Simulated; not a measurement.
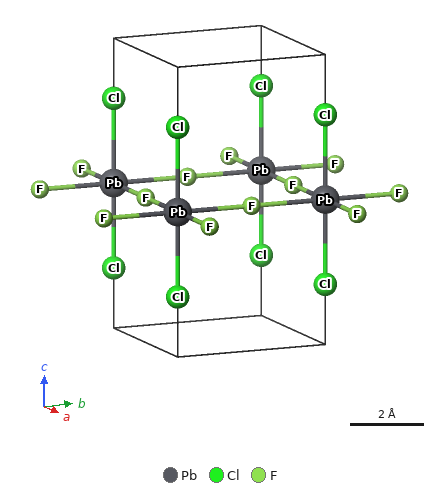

Fig. 1: The starting structure (ball-and-stick view of the cell of the calculation, seen slightly off an axis; bonded neighbours outside the cell are drawn too). An atom can appear more than once, as a periodic image. Near neighbours in the periodic cell (some may lie outside the picture): Pb has 2 Cl at 2.38 Å and 4 F at 2.21 Å; Cl has 1 Pb at 2.38 Å; F has 2 Pb at 2.21 Å.

# Geometry relaxation of PbCl₂F₂ (part 1 of 2)

System: PbCl₂F₂ (P4/mmm, 5 atoms in the cell).
Method: DFT PBE+D3(BJ), scalar-relativistic, plane waves, PAW, no spin polarisation.

The structure was made by a generator, so it may or may not be a known phase.

The program's output
```
Engine: dft, x86_64-unknown-linux-gnu
Pseudopotentials: kind: paw
Pseudopotential: Pb, paw, valence charge 14, recommended cutoff 420 eV (normal), Pb.paw
Pseudopotential: Cl, paw, valence charge 7, recommended cutoff 420 eV (normal), Cl.paw
Pseudopotential: F, paw, valence charge 7, recommended cutoff 420 eV (normal), F.paw
Functional definition: PBE
  parameter kappa = 0.804
  parameter beta = 0.06672455060314922
  exchange = pbe_x(kappa = kappa, mu = beta*pi^2/3)
  correlation = pbe_c(beta = beta)
Crystal: 5 atoms, lattice volume = 159.573 Å³
Basis set: ecut = 420 eV, 3163 PW (Γ), exchange–correlation on 60×60×120 points (8 copies of the dense FFT grid, shifted against one another)
Bands: 26, of which v1, the nominal top of the filled ones, is band 21 counted from 1 (20 counted from 0)
Symmetry: 16 space group operations
Space group: P4/mmm (ITA 123), of the structure as read, at distance tolerance 5.4e-5 Å
k-points: 30 of 144
Non-local potential: Pb, projectors of the file, l = 0: 2, l = 1: 2, l = 2: 2, l = 3: 2
Non-local potential: Cl, projectors of the file, l = 0: 2, l = 1: 2, l = 2: 2
Non-local potential: F, projectors of the file, l = 0: 2, l = 1: 2, l = 2: 1
PAW form: soft (Blöchl's): semilocal exchange-correlation on the pseudo side does not see the compensation charge
PAW one-centre angular grid: Pb, 590 points (default); XC on 64 Gauss nodes
PAW one-centre angular grid: Cl, 110 points (default); XC on 64 Gauss nodes
PAW one-centre angular grid: F, 110 points (default); XC on 64 Gauss nodes
Initial density: superposition of atomic densities (neutral atoms: chi_scale 0, normalization atom), corrected by the library's trained network
Initial wavefunctions: pseudopotential atomic-orbital guess
Functional: x = pbe(κ = 0.804, μ = 0.2195149727645171), c = pbe(β = 0.06672455060314922)
SCF iter   1: F=—  HF=-15683.574266 eV  |F-HF|=—  |Δ(HF+E_count)|=         —  Δρ=2.89e-3  dr2=1.10e-2  ethr=1.77e-3  ⟨swp⟩=8.3  Hψ=4199  notcnv=0
preconditioner: auto → Resta (q_TF=auto, 2.184 Å⁻¹)  ε∞=2.6  [insulator: Δε(μ)=1.158 eV  Ē_g=15.223 eV  σ=0.020 eV  W_gap=1.00  n_scr=36 (ndim 8)  ℏωp=19.1 eV  f_vac=0.368  D(μ)=0.00/eV (n_scr^D=0)  ε∞_Penn≈2.6  vacuum switching on, ρ_ref=1.7e-2 e/Å³]
SCF iter   2: F=—  HF=-15683.575959 eV  |F-HF|=—  |Δ(HF+E_count)|=   1.69e-3  Δρ=1.28e-3  dr2=2.49e-3  ethr=2.61e-5  ⟨swp⟩=3.0  Hψ=1841  notcnv=0  defer=30
SCF iter   3: F=—  HF=-15683.576614 eV  |F-HF|=—  |Δ(HF+E_count)|=   6.54e-4  Δρ=7.92e-4  dr2=9.32e-4  ethr=5.92e-6  ⟨swp⟩=2.8  Hψ=1286  notcnv=0  defer=30
SCF iter   4: F=—  HF=-15683.576510 eV  |F-HF|=—  |Δ(HF+E_count)|=   1.04e-4  Δρ=1.41e-4  dr2=3.89e-5  ethr=2.22e-6  ⟨swp⟩=2.2  Hψ=1212  notcnv=0  defer=30
SCF iter   5: F=—  HF=-15683.576380 eV  |F-HF|=—  |Δ(HF+E_count)|=   1.30e-4  Δρ=4.07e-5  dr2=3.49e-6  ethr=9.25e-8  ⟨swp⟩=2.0  Hψ=1159  notcnv=0  defer=30
SCF iter   6: F=—  HF=-15683.576380 eV  |F-HF|=—  |Δ(HF+E_count)|=   1.50e-7  Δρ=1.73e-5  dr2=2.79e-7  ethr=8.31e-9  ⟨swp⟩=2.0  Hψ=1079  notcnv=0  defer=30
SCF iter   7: F=-15683.576380 eV  HF=-15683.576380 eV  |F-HF|=8.65e-9  |Δ(HF+E_count)|=   1.57e-9  Δρ=3.66e-6  dr2=1.44e-8  ethr=2.38e-10  ⟨swp⟩=10.7  Hψ=3779  notcnv=0
SCF 1 converged in 7 iterations: F = -15683.576380 eV  dr2 = 1.44e-8
  greatest PAW one-centre occupation: 0.987 electrons in one spin orbital (limit 2), on the Pb atom at site 0 (counted from 0), in its partial waves of l = 2
relax step   1: F+E_penalty+E_count = -15683.57638024 eV  Δ(F+E_penalty+E_count) = +0.000e0 eV  max|allowed force component| = 4.527e-2 eV/Å  Δτ_max = 0.0000 Å  P = +0.003 GPa  Ω = 159.573 Å³  (7 SCF iters, dr2 threshold 1.00e-7 eV, accepted)
Crystal: 5 atoms, lattice volume = 158.805 Å³
Basis set: ecut = 420 eV, 3115 PW (Γ), exchange–correlation on 60×60×120 points (8 copies of the dense FFT grid, shifted against one another)
Initial density: handed on by an earlier stage of this run
Initial wavefunctions: those handed on with the density
iter 1 solved again at ethr=5.39e-6 eV; its pass at ethr=3.10e-3 eV (dr2=2.26e-3 eV) is discarded
SCF iter   1: F=—  HF=-15683.578399 eV  |F-HF|=—  |Δ(HF+E_count)|=         —  Δρ=1.17e-3  dr2=2.29e-3  ethr=5.39e-6  ⟨swp⟩=2.1  Hψ=4277  notcnv=0
preconditioner: auto → Resta (q_TF=auto, 2.186 Å⁻¹)  ε∞=2.6  [insulator: Δε(μ)=1.107 eV  Ē_g=15.208 eV  σ=0.020 eV  W_gap=1.00  n_scr=36 (ndim 8)  ℏωp=19.1 eV  f_vac=0.363  D(μ)=0.00/eV (n_scr^D=0)  ε∞_Penn≈2.6]
SCF iter   2: F=—  HF=-15683.577932 eV  |F-HF|=—  |Δ(HF+E_count)|=   4.67e-4  Δρ=5.57e-4  dr2=2.59e-4  ethr=5.39e-6  ⟨swp⟩=2.1  Hψ=1167  notcnv=0
SCF iter   3: F=—  HF=-15683.577889 eV  |F-HF|=—  |Δ(HF+E_count)|=   4.31e-5  Δρ=2.60e-4  dr2=5.61e-5  ethr=6.17e-7  ⟨swp⟩=2.1  Hψ=1359  notcnv=0
SCF iter   4: F=—  HF=-15683.577747 eV  |F-HF|=—  |Δ(HF+E_count)|=   1.42e-4  Δρ=1.18e-4  dr2=1.22e-5  ethr=1.34e-7  ⟨swp⟩=2.3  Hψ=1249  notcnv=0
SCF iter   5: F=—  HF=-15683.577746 eV  |F-HF|=—  |Δ(HF+E_count)|=   5.75e-7  Δρ=2.81e-5  dr2=9.68e-7  ethr=2.90e-8  ⟨swp⟩=2.0  Hψ=865  notcnv=0
SCF iter   6: F=-15683.577746 eV  HF=-15683.577746 eV  |F-HF|=3.91e-9  |Δ(HF+E_count)|=   2.55e-8  Δρ=4.52e-6  dr2=7.29e-8  ethr=3.05e-10  ⟨swp⟩=4.3  Hψ=3859  notcnv=0
SCF 2 converged in 6 iterations: F = -15683.577746 eV  dr2 = 7.29e-8
relax step   2: F+E_penalty+E_count = -15683.57774605 eV  Δ(F+E_penalty+E_count) = -1.366e-3 eV  max|allowed force component| = 4.865e-3 eV/Å  Δτ_max = 0.0143 Å  P = -0.033 GPa  Ω = 158.805 Å³  energy of the carried Pulay correction = +7.605e-4 eV  (6 SCF iters, dr2 threshold 1.28e-7 eV, accepted)
Crystal: 5 atoms, lattice volume = 158.230 Å³
Basis set: ecut = 420 eV, 3091 PW (Γ), exchange–correlation on 60×60×120 points (8 copies of the dense FFT grid, shifted against one another)
iter 1 solved again at ethr=1.74e-6 eV; its pass at ethr=3.10e-3 eV (dr2=7.32e-4 eV) is discarded
SCF iter   1: F=—  HF=-15683.578736 eV  |F-HF|=—  |Δ(HF+E_count)|=         —  Δρ=6.79e-4  dr2=6.89e-4  ethr=1.74e-6  ⟨swp⟩=2.8  Hψ=4298  notcnv=0
preconditioner: auto → Resta (q_TF=auto, 2.187 Å⁻¹)  ε∞=2.6  [insulator: Δε(μ)=1.082 eV  Ē_g=15.214 eV  σ=0.020 eV  W_gap=1.00  n_scr=36 (ndim 8)  ℏωp=19.1 eV  f_vac=0.363  D(μ)=0.00/eV (n_scr^D=0)  ε∞_Penn≈2.6]
SCF iter   2: F=—  HF=-15683.578598 eV  |F-HF|=—  |Δ(HF+E_count)|=   1.38e-4  Δρ=3.16e-4  dr2=8.38e-5  ethr=1.64e-6  ⟨swp⟩=2.0  Hψ=1056  notcnv=0
SCF iter   3: F=—  HF=-15683.578452 eV  |F-HF|=—  |Δ(HF+E_count)|=   1.45e-4  Δρ=1.57e-4  dr2=1.97e-5  ethr=2.00e-7  ⟨swp⟩=2.1  Hψ=1377  notcnv=0
SCF iter   4: F=—  HF=-15683.578456 eV  |F-HF|=—  |Δ(HF+E_count)|=   3.31e-6  Δρ=6.64e-5  dr2=3.67e-6  ethr=4.70e-8  ⟨swp⟩=2.1  Hψ=980  notcnv=0
SCF iter   5: F=—  HF=-15683.578456 eV  |F-HF|=—  |Δ(HF+E_count)|=   5.28e-8  Δρ=1.37e-5  dr2=2.39e-7  ethr=8.75e-9  ⟨swp⟩=2.3  Hψ=959  notcnv=0
SCF iter   6: F=-15683.578456 eV  HF=-15683.578456 eV  |F-HF|=4.55e-9  |Δ(HF+E_count)|=   5.72e-8  Δρ=2.68e-6  dr2=1.92e-8  ethr=4.96e-11  ⟨swp⟩=4.1  Hψ=3837  notcnv=0
SCF 3 converged in 6 iterations: F = -15683.578456 eV  dr2 = 1.92e-8
relax step   3: F+E_penalty+E_count = -15683.57845586 eV  Δ(F+E_penalty+E_count) = -7.098e-4 eV  max|allowed force component| = 7.347e-3 eV/Å  Δτ_max = 0.0083 Å  P = -0.009 GPa  Ω = 158.230 Å³  energy of the carried Pulay correction = +1.332e-3 eV  (6 SCF iters, dr2 threshold 2.08e-8 eV, accepted)
Basis set: ecut = 420 eV, 3091 PW (Γ), exchange–correlation on 60×60×108 points (8 copies of the dense FFT grid, shifted against one another)
Initial wavefunctions: pseudopotential atomic-orbital guess (no wavefunctions were taken with the density)
iter 1 solved again at ethr=3.49e-7 eV; its pass at ethr=3.10e-3 eV (dr2=1.47e-4 eV) is discarded
SCF iter   1: F=—  HF=-15683.577101 eV  |F-HF|=—  |Δ(HF+E_count)|=         —  Δρ=5.28e-5  dr2=6.65e-7  ethr=3.49e-7  ⟨swp⟩=3.3  Hψ=6484  notcnv=0
preconditioner: auto → Resta (q_TF=auto, 2.187 Å⁻¹)  ε∞=2.6  [insulator: Δε(μ)=1.079 eV  Ē_g=15.215 eV  σ=0.020 eV  W_gap=1.00  n_scr=36 (ndim 8)  ℏωp=19.1 eV  f_vac=0.363  D(μ)=0.00/eV (n_scr^D=0)  ε∞_Penn≈2.6]
SCF iter   2: F=—  HF=-15683.577156 eV  |F-HF|=—  |Δ(HF+E_count)|=   5.50e-5  Δρ=2.35e-5  dr2=2.05e-7  ethr=1.58e-9  ⟨swp⟩=2.3  Hψ=1422  notcnv=0
SCF iter   3: F=—  HF=-15683.577157 eV  |F-HF|=—  |Δ(HF+E_count)|=   1.48e-7  Δρ=1.16e-5  dr2=4.06e-8  ethr=4.89e-10  ⟨swp⟩=2.2  Hψ=1115  notcnv=0
SCF iter   4: F=—  HF=-15683.577157 eV  |F-HF|=—  |Δ(HF+E_count)|=   3.77e-8  Δρ=1.71e-6  dr2=3.60e-9  ethr=9.66e-11  ⟨swp⟩=2.0  Hψ=1355  notcnv=0
SCF iter   5: F=—  HF=-15683.577157 eV  |F-HF|=—  |Δ(HF+E_count)|=  1.35e-10  Δρ=2.76e-7  dr2=2.13e-10  ethr=8.57e-12  ⟨swp⟩=2.3  Hψ=1147  notcnv=0
SCF iter   6: F=-15683.577157 eV  HF=-15683.577157 eV  |F-HF|=3.64e-12  |Δ(HF+E_count)|=  5.09e-11  Δρ=4.99e-8  dr2=9.21e-12  ethr=1.00e-12  ⟨swp⟩=5.8  Hψ=3332  notcnv=0
SCF 4 converged in 6 iterations: F = -15683.577157 eV  dr2 = 9.21e-12
relax step   4: F+E_penalty+E_count = -15683.57715662 eV  Δ(F+E_penalty+E_count) = +1.299e-3 eV  max|allowed force component| = 7.447e-3 eV/Å  Δτ_max = 0.0000 Å  P = -0.026 GPa  Ω = 158.230 Å³  stress off target by 6.44e-2 GPa  SCF on the basis re-selected at this cell (its energy is not comparable with the rows above)  (6 SCF iters)
basis re-selected at this cell: Δ(F+E_penalty+E_count) = +1.299e-3 eV, ΔP = -0.017 GPa vs the last step (what re-selecting the basis moved, of the pressure what is left beyond the Pulay correction that the steps carried, after the strain that the cell walked since its last selection, with what the two solves' SCF thresholds leave and, on support functions, any second-order correction that the steps lacked; it is no measure of the basis error at this ecutwfc). The dense FFT grid was sized anew with the basis: this SCF ran on 30×30×54 points, the steps before it on 30×30×60, so part of this shift can come from that change (see relax.cell in the input reference). This SCF's stress stands 6.44e-2 GPa from its target on what of the cell is left free (relax.cell.stress_tol is 5.00e-2 GPa) and its largest allowed force component is 7.45e-3 eV/Å (relax.f_tol is 1.00e-2 eV/Å): not within both, so this SCF does not close the relaxation
Crystal: 5 atoms, lattice volume = 157.919 Å³
Basis set: ecut = 420 eV, 3075 PW (Γ), exchange–correlation on 60×60×108 points (8 copies of the dense FFT grid, shifted against one another)
iter 1 solved again at ethr=3.81e-7 eV; its pass at ethr=3.10e-3 eV (dr2=1.60e-4 eV) is discarded
SCF iter   1: F=—  HF=-15683.577513 eV  |F-HF|=—  |Δ(HF+E_count)|=         —  Δρ=3.19e-4  dr2=1.44e-4  ethr=3.81e-7  ⟨swp⟩=2.9  Hψ=4495  notcnv=0
preconditioner: auto → Resta (q_TF=auto, 2.188 Å⁻¹)  ε∞=2.6  [insulator: Δε(μ)=1.074 eV  Ē_g=15.219 eV  σ=0.020 eV  W_gap=1.00  n_scr=36 (ndim 8)  ℏωp=19.1 eV  f_vac=0.362  D(μ)=0.00/eV (n_scr^D=0)  ε∞_Penn≈2.6]
SCF iter   2: F=—  HF=-15683.577486 eV  |F-HF|=—  |Δ(HF+E_count)|=   2.78e-5  Δρ=1.45e-4  dr2=1.79e-5  ethr=3.44e-7  ⟨swp⟩=2.0  Hψ=1034  notcnv=0
SCF iter   3: F=—  HF=-15683.577522 eV  |F-HF|=—  |Δ(HF+E_count)|=   3.66e-5  Δρ=7.32e-5  dr2=4.20e-6  ethr=4.25e-8  ⟨swp⟩=2.0  Hψ=1386  notcnv=0
SCF iter   4: F=—  HF=-15683.577524 eV  |F-HF|=—  |Δ(HF+E_count)|=   1.72e-6  Δρ=2.84e-5  dr2=6.25e-7  ethr=1.00e-8  ⟨swp⟩=2.3  Hψ=1083  notcnv=0
SCF iter   5: F=—  HF=-15683.577524 eV  |F-HF|=—  |Δ(HF+E_count)|=   4.03e-8  Δρ=4.98e-6  dr2=3.34e-8  ethr=1.49e-9  ⟨swp⟩=2.5  Hψ=1421  notcnv=0
SCF iter   6: F=-15683.577524 eV  HF=-15683.577524 eV  |F-HF|=1.38e-9  |Δ(HF+E_count)|=   1.21e-8  Δρ=1.29e-6  dr2=3.16e-9  ethr=2.47e-11  ⟨swp⟩=5.2  Hψ=3035  notcnv=0
SCF 5 converged in 6 iterations: F = -15683.577524 eV  dr2 = 3.16e-9
relax step   5: F+E_penalty+E_count = -15683.57752395 eV  Δ(F+E_penalty+E_count) = -3.673e-4 eV  max|allowed force component| = 1.383e-3 eV/Å  Δτ_max = 0.0038 Å  P = -0.002 GPa  Ω = 157.919 Å³  energy of the carried Pulay correction = +3.353e-4 eV  (6 SCF iters, dr2 threshold 1.04e-8 eV, accepted)
iter 1 solved again at ethr=3.31e-7 eV; its pass at ethr=3.10e-3 eV (dr2=1.39e-4 eV) is discarded
SCF iter   1: F=—  HF=-15683.577228 eV  |F-HF|=—  |Δ(HF+E_count)|=         —  Δρ=1.43e-5  dr2=7.40e-8  ethr=3.31e-7  ⟨swp⟩=3.2  Hψ=6499  notcnv=0
eigensolver tolerance schedule: the retry pair's looser diagonalisation over-reported the residual by 1879.02 of it (diagonalisation noise at 0.25 of the residual, at the tolerance the schedule requests for it); recorded, not acted on — ethr = c·dr2/N_el stays at c = 1.0e-1
preconditioner: auto → Resta (q_TF=auto, 2.188 Å⁻¹)  ε∞=2.6  [insulator: Δε(μ)=1.073 eV  Ē_g=15.219 eV  σ=0.020 eV  W_gap=1.00  n_scr=36 (ndim 8)  ℏωp=19.1 eV  f_vac=0.362  D(μ)=0.00/eV (n_scr^D=0)  ε∞_Penn≈2.6]
SCF iter   2: F=—  HF=-15683.577276 eV  |F-HF|=—  |Δ(HF+E_count)|=   4.83e-5  Δρ=6.56e-6  dr2=1.54e-8  ethr=1.76e-10  ⟨swp⟩=3.1  Hψ=1880  notcnv=0
SCF iter   3: F=—  HF=-15683.577276 eV  |F-HF|=—  |Δ(HF+E_count)|=   1.42e-8  Δρ=3.87e-6  dr2=5.08e-9  ethr=3.66e-11  ⟨swp⟩=2.1  Hψ=1412  notcnv=0
SCF iter   4: F=—  HF=-15683.577276 eV  |F-HF|=—  |Δ(HF+E_count)|=   9.55e-9  Δρ=1.39e-6  dr2=1.67e-9  ethr=1.21e-11  ⟨swp⟩=2.3  Hψ=1324  notcnv=0
SCF iter   5: F=—  HF=-15683.577276 eV  |F-HF|=—  |Δ(HF+E_count)|=  2.00e-11  Δρ=3.23e-7  dr2=1.38e-10  ethr=3.97e-12  ⟨swp⟩=2.0  Hψ=1293  notcnv=0
SCF iter   6: F=-15683.577276 eV  HF=-15683.577276 eV  |F-HF|=9.09e-12  |Δ(HF+E_count)|=  1.46e-11  Δρ=7.97e-8  dr2=1.66e-11  ethr=1.00e-12  ⟨swp⟩=5.7  Hψ=3081  notcnv=0
SCF 6 converged in 6 iterations: F = -15683.577276 eV  dr2 = 1.66e-11
relax step   6: F+E_penalty+E_count = -15683.57727621 eV  Δ(F+E_penalty+E_count) = +2.477e-4 eV  max|allowed force component| = 1.404e-3 eV/Å  Δτ_max = 0.0000 Å  P = -0.004 GPa  Ω = 157.919 Å³  stress off target by 1.14e-2 GPa  SCF on the basis re-selected at this cell (its energy is not comparable with the rows above)  (6 SCF iters)
```

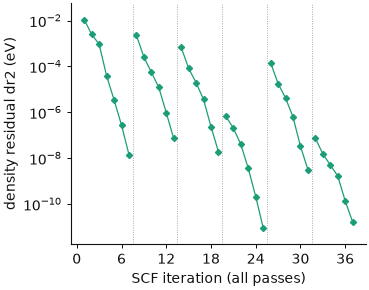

Fig. 2: Convergence of the self-consistent field: density residual dr2 against the SCF iteration. The dotted lines part the SCF passes of the relaxation: geometry steps, rejected trials and re-solves on a re-selected basis. The 6 passes take 6 to 7 iterations each, 37 in all.

The PBE+D3(BJ) cell relaxation behind this (5 atoms in its input) took 89 s of wall time on one thread of Intel Xeon at 2.5 GHz (Skylake/Cascade Lake), with a peak memory of 0.47 GiB. Launch command: `dft run input.yaml --threads 1 --pin off --max-ram 2560MiB --backend cpu --events-out ev --progress --plain --runs-dir out`. The host was shared with other jobs. The program was a development build.
